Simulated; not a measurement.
# MnRh: which magnetic order is lowest

Aim: find out whether MnRh carries moments, and which collinear order costs least.

Method: PBEsol; plane-wave spin-polarised DFT, collinear, PAW, self-consistent single point; PAW set soft_1.

### 1. The starting structure

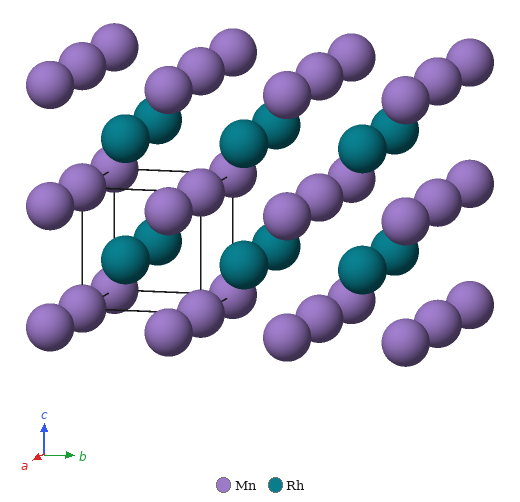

The cell as given, slightly off an axis (manganese light purple, rhodium blue). 2×3×2 cells are drawn. Some periodic images of atoms are drawn too.

### 2. Start 1: ferro +

The density is converged from the given moments; the state reached depends on that start.

All moments start parallel, the simplest order.

File input.yaml:

```yaml
crystal:
  lattice:
    - [3.044, 0.0, 0.0]
    - [0.0, 3.044, 0.0]
    - [0.0, 0.0, 3.044]
  atoms:
    - { symbol: Mn, position: [0.0, 0.0, 0.0], spin: 3.5 }
    - { symbol: Rh, position: [0.5, 0.5, 0.5] }
magnetization:
  spin_polarized: true
kpoints:
  mp_grid: { grid: [14, 14, 14] }
hamiltonian:
  xc: pbesol
  pseudopotentials: { kind: paw, paw: { folder: soft_1 }, xc_functional: pbe }
scf:
  occupations: { method: fermi_dirac, width: 0.1 }
  lower_state_search: "off"
checkpoint:
  write: ground.run
  compress: false
  write_wavefunctions: false
  write_every: 100000
output:
  write_density: true
  write_potential: true
  elf: true
  volumetric_format: npy
```

Run with:

```
dft run input.yaml --threads 4 --pin off --max-ram 8192MiB --backend cpu --events-out ev --progress --plain --runs-dir out
```

Numbers of over 12 decimals in the logs are rounded to 6 here.

What it wrote:

```text
Engine: dft, aarch64-unknown-linux-gnu
Pseudopotentials: kind: paw
Pseudopotential: Mn, paw, valence charge 15, recommended cutoff 420 eV (normal), soft_1/Mn.paw
Pseudopotential: Rh, paw, valence charge 17, recommended cutoff 420 eV (normal), soft_1/Rh.paw
Functional definition: PBEsol
  exchange = pbesol_x
  correlation = pbesol_c
Crystal: 2 atoms, lattice volume = 28.206 Å³
Basis set: ecut = 420 eV, 515 PW (Γ)
Bands: 22, of which v1, the nominal top of the filled ones, is band 16 counted from 1 (15 counted from 0)
Symmetry: 48 space group operations
Space group: Pm-3m (ITA 221), of the structure as read, at distance tolerance 3.0e-5 Å
Magnetic group: BNS 221.92 (UNI 1594), of the structure as read, at distance tolerance 3.0e-5 Å
k-points: 120 of 2744
Non-local potential: Mn, projectors of the file, l = 0: 3, l = 1: 2, l = 2: 3, l = 3: 1
Non-local potential: Rh, projectors of the file, l = 0: 3, l = 1: 2, l = 2: 2, l = 3: 1
PAW form: soft (Blöchl's): semilocal exchange-correlation on the pseudo side does not see the compensation charge
PAW frozen core: Mn, regenerated for the run's functional, and the local potential with it (the file was generated under x = pbe(κ = 0.804, μ = 0.219515), c = pbe(β = 0.066725))
PAW frozen core: Rh, regenerated for the run's functional, and the local potential with it (the file was generated under x = pbe(κ = 0.804, μ = 0.219515), c = pbe(β = 0.066725))
PAW one-centre angular grid: Mn, 590 points (default); XC on 64 Gauss nodes
PAW one-centre angular grid: Rh, 590 points (default); XC on 64 Gauss nodes
Initial density: superposition of atomic densities (chi_scale 0.1, normalization cell)
Starting moments: Σ|m| = 3.5 μB on 1 of 2 sites
Initial wavefunctions: pseudopotential atomic-orbital guess
Functional: x = pbesol(κ = 0.804, μ = 0.123457), c = pbesol(β = 0.046)
SCF iter   1: F=—  HF=-10209.101994 eV  |F-HF|=—  |Δ(HF+E_count)|=         —  Δρ=1.25e-1 (↑8.09e-2 ↓1.25e-1)  dr2=1.69e1  dr2_m=1.64e-1  M=3.282 μB ∫|m|=3.297 μB  β_m=0.30  ethr=3.10e-3  ⟨swp⟩=4.1  Hψ=19246  notcnv=0
preconditioner: auto → none  [metal: Δε(μ)=0.015 eV  Ē_g=7.334 eV  σ=0.100 eV  W_gap=0.04  n_scr=6 (ndim 8)  ℏωp=28.0 eV  f_vac=0.000  D(μ)=2.72/eV (n_scr^D=32)  sad-step TF]
SCF iter   2: F=—  HF=-10207.972803 eV  |F-HF|=—  |Δ(HF+E_count)|=    1.13e0  Δρ=5.66e-2 (↑5.50e-2 ↓5.66e-2)  dr2=2.87e0  dr2_m=8.88e-2  M=3.880 μB ∫|m|=3.894 μB  β_m=0.30  ethr=3.10e-3  ⟨swp⟩=2.3  Hψ=11795  notcnv=0
SCF iter   3: F=—  HF=-10207.619796 eV  |F-HF|=—  |Δ(HF+E_count)|=   3.53e-1  Δρ=2.83e-2 (↑2.83e-2 ↓2.62e-2)  dr2=2.08e-1  dr2_m=1.45e-1  M=3.989 μB ∫|m|=4.007 μB  β_m=0.30  ethr=3.10e-3  ⟨swp⟩=2.4  Hψ=10498  notcnv=0  defer=1
SCF iter   4: F=—  HF=-10207.628381 eV  |F-HF|=—  |Δ(HF+E_count)|=   8.58e-3  Δρ=2.09e-2 (↑2.09e-2 ↓1.91e-2)  dr2=1.15e-2  dr2_m=9.51e-2  M=4.036 μB ∫|m|=4.059 μB  β_m=0.30  ethr=6.51e-4  ⟨swp⟩=1.7  Hψ=6995  notcnv=0  defer=1
Mixer restart at iter 4: flushing history
spin-set hold released at iteration 4 (the charge has settled, or the pull on large starting moments outlasts its swing): the magnetisation degrees of freedom join the quasi-Newton model from the next iteration; the mixer history was flushed
SCF iter   5: F=—  HF=-10207.645888 eV  |F-HF|=—  |Δ(HF+E_count)|=   1.75e-2  Δρ=1.51e-2 (↑1.51e-2 ↓1.51e-2)  dr2=8.23e-3  dr2_m=5.49e-2  M=4.054 μB ∫|m|=4.082 μB  β_m=0.65  ethr=3.60e-5  ⟨swp⟩=1.2  Hψ=5600  notcnv=0  defer=1
SCF iter   6: F=—  HF=-10207.833321 eV  |F-HF|=—  |Δ(HF+E_count)|=   1.87e-1  Δρ=3.98e-2 (↑3.36e-2 ↓3.98e-2)  dr2=1.97e0  dr2_m=5.48e-3  M=4.028 μB ∫|m|=4.076 μB  β_m=0.35  ethr=2.57e-5  ⟨swp⟩=2.2  Hψ=10638  notcnv=0  defer=1  recentre
SCF iter   7: F=—  HF=-10207.669897 eV  |F-HF|=—  |Δ(HF+E_count)|=   1.63e-1  Δρ=1.87e-3 (↑1.85e-3 ↓1.87e-3)  dr2=2.71e-4  dr2_m=8.08e-4  M=4.089 μB ∫|m|=4.132 μB  β_m=0.51  ethr=2.57e-5  ⟨swp⟩=2.0  Hψ=12362  notcnv=0
SCF iter   8: F=—  HF=-10207.670201 eV  |F-HF|=—  |Δ(HF+E_count)|=   3.04e-4  Δρ=6.88e-4 (↑4.74e-4 ↓6.88e-4)  dr2=1.07e-4  dr2_m=4.86e-5  M=4.090 μB ∫|m|=4.136 μB  β_m=0.61  ethr=8.47e-7  ⟨swp⟩=2.2  Hψ=8067  notcnv=0
SCF iter   9: F=—  HF=-10207.670249 eV  |F-HF|=—  |Δ(HF+E_count)|=   4.83e-5  Δρ=4.23e-4 (↑4.23e-4 ↓2.60e-4)  dr2=5.98e-5  dr2_m=1.57e-5  M=4.090 μB ∫|m|=4.138 μB  β_m=0.55  ethr=3.35e-7  ⟨swp⟩=2.0  Hψ=8224  notcnv=0
SCF iter  10: F=—  HF=-10207.670250 eV  |F-HF|=—  |Δ(HF+E_count)|=   5.69e-7  Δρ=2.80e-4 (↑9.06e-5 ↓2.80e-4)  dr2=2.35e-5  dr2_m=7.87e-6  M=4.090 μB ∫|m|=4.137 μB  β_m=0.69  ethr=1.87e-7  ⟨swp⟩=2.3  Hψ=7699  notcnv=0
SCF iter  11: F=—  HF=-10207.670252 eV  |F-HF|=—  |Δ(HF+E_count)|=   1.78e-6  Δρ=5.14e-5 (↑5.14e-5 ↓1.84e-5)  dr2=5.41e-7  dr2_m=2.94e-7  M=4.090 μB ∫|m|=4.138 μB  β_m=0.85  ethr=7.34e-8  ⟨swp⟩=1.5  Hψ=6381  notcnv=0
SCF iter  12: F=—  HF=-10207.670252 eV  |F-HF|=—  |Δ(HF+E_count)|=   1.32e-7  Δρ=1.42e-5 (↑1.35e-5 ↓1.42e-5)  dr2=2.46e-7  dr2_m=8.40e-9  M=4.090 μB ∫|m|=4.138 μB  β_m=0.91  ethr=3.13e-10  ⟨swp⟩=2.6  Hψ=12810  notcnv=0
SCF iter  13: F=-10207.670252 eV  HF=-10207.670252 eV  |F-HF|=1.37e-9  |Δ(HF+E_count)|=   1.55e-8  Δρ=1.55e-6 (↑1.08e-6 ↓1.55e-6)  dr2=1.63e-9  dr2_m=1.31e-10  M=4.090 μB ∫|m|=4.138 μB  ethr=3.13e-10  ⟨swp⟩=1.0  Hψ=11520  notcnv=0
SCF 1 converged in 13 iterations: F = -10207.670252 eV  dr2 = 1.63e-9
  greatest PAW one-centre occupation: 1.000 electrons in one spin orbital (limit 2), on the Mn atom at site 0 (counted from 0), in its partial waves of l = 0
SCF converged after 13 iterations
Magnetization: 4.0897 μB (18.0448 up, 13.9552 down)
Absolute magnetization: 4.1380 μB (∫|ρ↑−ρ↓|, with the PAW one-centre terms)
Spin contamination: 0.1142 ħ² per cell (⟨S²⟩ above its minimum at these occupations)
Per-site moments (μB) at R_I (Å): [(3.463493, 1.087425), (0.515066, 1.087425)]
Free energy (F): -10207.670252 eV
Harris-Foulkes:  -10207.670252 eV  (|F-HF|=1.37e-9)
Internal energy: -10207.617181 eV  (E = F + TS)
E sigma→0 (E₀):  -10207.643716 eV
Entropy (-TS):   -0.053071 eV (-26.535 meV/atom)
Fermi energy:    18.148525 eV
--- Per-component energies (eV) ---
  E_band       = -337.590361
  E_kinetic    = 851.224109
  E_local      = -3593.593802  (includes V_loc(G=0)·N_el)
  E_nonlocal   = 761.130110
  E_hartree    = 1335.531933
  E_xc         = -307.673763
  E_vxc        = -390.025768  (∫ρ·V_xc dr)
  E_paw        = -4837.911693  (= ΣΔE_a)
  E_vpaw       = -637.390155  (= ΣTr[D̂ρ^β])
  E_aug_tail   = 0.000240  (compensation charges beyond the density's cutoff)
  E_ewald      = -4416.770166
  E_core_change = 0.445851  (= ΣΔE_core)
  E_smearing   = -0.053071  (= −TS)
  E_closure    = 0.000000  (closes the sum)
  Σ components = -10207.670252   (vs F -10207.670252, Δ=0.00e0)
--- Band table (eV; the first three rows and the last of 240) ---
  k-point 0 ↑: bands = [... 12 lower, 15.5085, 15.5085, 17.0647, 17.0647, 18.4252, 18.4252, 18.4252, 26.6114, ... 2 higher]
  k-point 1 ↑: bands = [... 12 lower, 15.5075, 15.5405, 17.0074, 17.0872, 18.3045, 18.3045, 18.3858, 26.0877, ... 2 higher]
  k-point 2 ↑: bands = [... 12 lower, 15.5085, 15.6350, 16.8394, 17.1526, 17.9849, 17.9849, 18.2705, 24.8576, ... 2 higher]
  k-point 119 ↓: bands = [... 12 lower, 17.3559, 17.3559, 18.5259, 18.5259, 20.7797, 20.7797, 27.2432, 27.2616, ... 2 higher]
```

Elapsed: 3.2 s, on 4 threads of Arm Neoverse V2, shared host; peak memory 0.38 GiB; 12 s of CPU time.

Site moment by atom:

```
atom  site moment (μB)
 Mn1              3.46
 Rh2              0.52
```

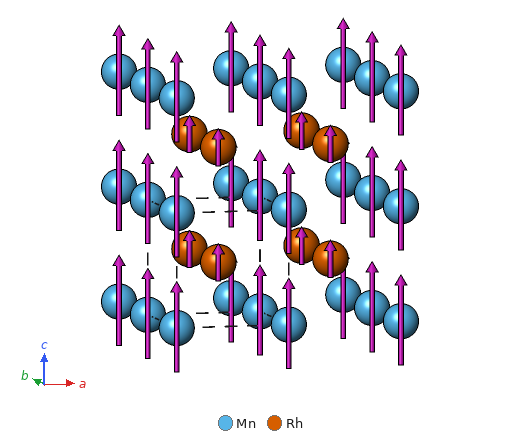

Site moment as arrows, the longest 3.46 μB. Up and down stand for the sign. Arrows give size and sign along the axis of quantisation, drawn up and down the page. Each arrow also spans its atom, so small moments look longer than they are. 2×2×2 cells are drawn. Some periodic images of atoms are drawn too.

The run ends ferromagnetic, with moments up to 3.46 μB.

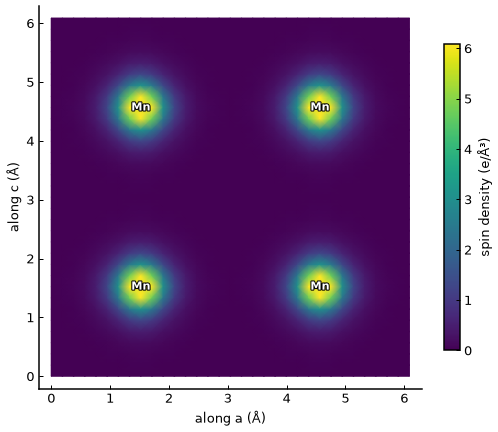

Spin density in the ac plane at fractional y = 0.000, with atoms of Mn within 0.2 Å of it. The map starts off the cell's origin, so that atoms lie inside it.

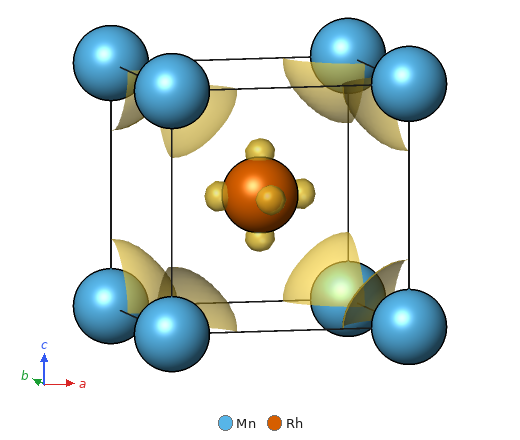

Surface of spin density = 0.33 e/Å³, which holds about 70 % of the integral of its size.

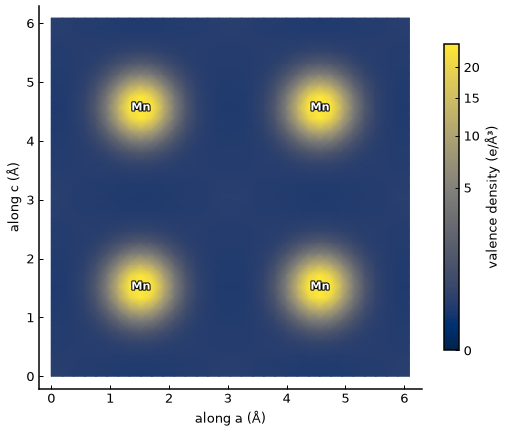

Valence density in the ac plane at fractional y = 0.000, with atoms of Mn within 0.2 Å of it. It is the smooth field of the valence electrons, not physical close to the nuclei. The map starts off the cell's origin, so that atoms lie inside it. The colour scale is stretched toward low values.

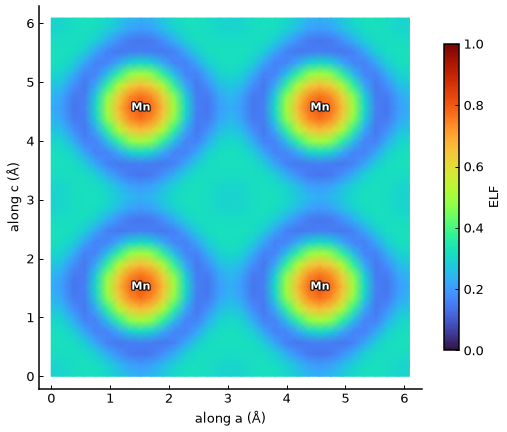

ELF in the ac plane at fractional y = 0.000, with atoms of Mn within 0.2 Å of it. It is the smooth field of the valence electrons, not physical close to the nuclei. The map starts off the cell's origin, so that atoms lie inside it.

### 3. Run 2 (antiferro q=(1/2,1/2,1/2) +−)

Wavevectors q are in fractions of the reciprocal vectors of the first cell as typed.

Opposed moments come next; the k mesh has the same density, so that energies compare.

This order needs a doubled cell of 4 atoms.

input.yaml, the sections that differ from step 2:

```yaml
crystal:
  lattice:
    - [6.088, 0.0, 0.0]
    - [3.044, 3.044, 0.0]
    - [3.044, 0.0, 3.044]
  atoms:
    - { symbol: Mn, position: [0.0, 0.0, 0.0], spin: 3.5 }
    - { symbol: Mn, position: [0.5, 0.0, 0.0], spin: -3.5 }
    - { symbol: Rh, position: [0.75, 0.5, 0.5] }
    - { symbol: Rh, position: [0.25, 0.5, 0.5] }
kpoints:
  mp_grid: { grid: [7, 14, 14] }
# magnetization, hamiltonian, scf, checkpoint: as in step 2
# output: removed
```

What it wrote:

```text
[...]
Crystal: 4 atoms, lattice volume = 56.411 Å³
Basis set: ecut = 420 eV, 1067 PW (Γ)
Bands: 43, of which v1, the nominal top of the filled ones, is band 32 counted from 1 (31 counted from 0)
Symmetry: 48 space group operations
[...]
k-points: 60 of 1372
[...]
Starting moments: Σ|m| = 7 μB on 2 of 4 sites
Starting magnetic order: antiferromagnet; a translation exchanges its spin sublattices: spin-degenerate at every k-point
[...]
the translation (0.5, 0, 0) carries every atom to within crystal.symmetry.tolerance of an atom of its element with the starting moment reversed, but both spin channels are solved: the dense FFT box has an odd point count along it
SCF iter   1: F=—  HF=-20418.297633 eV  |F-HF|=—  |Δ(HF+E_count)|=         —  Δρ=1.06e-1 (↑1.06e-1 ↓1.06e-1)  dr2=3.47e1  dr2_m=2.83e-1  M=-0.000 μB ∫|m|=6.004 μB  β_m=0.30  ethr=3.10e-3  ⟨swp⟩=4.9  Hψ=16220  notcnv=0  defer=30
[...]
spin=Collinear: Kerker preconditioning applied to the charge; magnetization (m = ρ↑ − ρ↓) channel mixes plain (no charge-response kernel on spin).
SCF iter   2: F=—  HF=-20415.994566 eV  |F-HF|=—  |Δ(HF+E_count)|=    2.30e0  Δρ=5.79e-2 (↑5.79e-2 ↓5.79e-2)  dr2=7.09e0  dr2_m=2.15e-2  M=-0.000 μB ∫|m|=6.881 μB  β_m=0.30  ethr=3.10e-3  ⟨swp⟩=2.6  Hψ=10505  notcnv=0  defer=110
[...]
SCF iter  13: F=-20415.219162 eV  HF=-20415.219162 eV  |F-HF|=4.37e-8  |Δ(HF+E_count)|=   3.05e-8  Δρ=5.12e-6 (↑3.81e-6 ↓5.12e-6)  dr2=4.52e-8  dr2_m=1.23e-9  M=0.000 μB ∫|m|=7.393 μB  ethr=1.56e-10  ⟨swp⟩=1.3  Hψ=10878  notcnv=0
SCF 1 converged in 13 iterations: F = -20415.219162 eV  dr2 = 4.52e-8
[...]
SCF converged after 13 iterations
Magnetization: 0.0000 μB (32.0000 up, 32.0000 down)
Absolute magnetization: 7.4147 μB (∫|ρ↑−ρ↓|, with the PAW one-centre terms)
[...]
Per-site moments (μB) at R_I (Å): [(3.489840, 1.087425), (-3.489832, 1.087425), (1.7780552330432868e-5, 1.087425), (1.7780552330404347e-5, 1.087425)]
Free energy (F): -20415.219162 eV
[...]
Internal energy: -20415.056366 eV  (E = F + TS)
E sigma→0 (E₀):  -20415.137764 eV
Entropy (-TS):   -0.162796 eV (-40.699 meV/atom)
Fermi energy:    18.115312 eV
[...]
```

It took 4.5 s on 4 threads; peak memory 0.49 GiB.

Site moment by atom:

| atom | site moment (μB) |
| --- | --- |
| Mn1 | 3.49 |
| Mn2 | -3.49 |
| Rh3 | 0.00 |
| Rh4 | 0.00 |

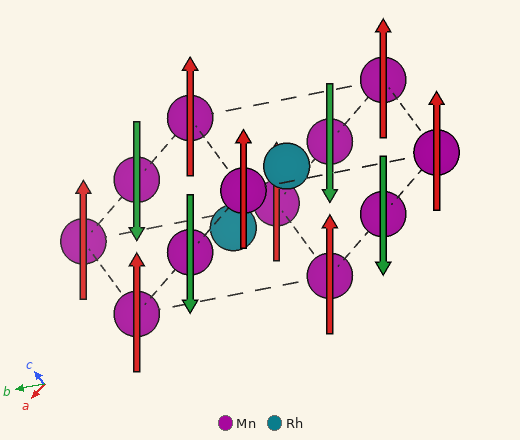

Site moment as arrows, the longest 3.49 μB. Up and down stand for the sign. Arrows give size and sign along the axis of quantisation, drawn up and down the page. The two directions have two colours. Some periodic images of atoms are drawn too.

The run ends antiferromagnetic, with moments up to 3.49 μB, 30.3 meV an atom above the first run in free energy.

(Part 1 of 2 ends here.)

[Logs and program files are shortened in this print: banners, set-up blocks, solver, clock and traceback lines can be left out without a mark of their own.]

[Logs are printed without paths, hosts, clocks, repeated set-up lines and the standing remarks that a program may print on its own settings, such as how far it seeks lower states.]

[Hosts, paths, dates, database ids (printed as entryN), source tags and the programs' standing remarks are cut or masked in the printed files.]

[Where a cell is said to come from a database of computed structures, the database is the Materials Project.]
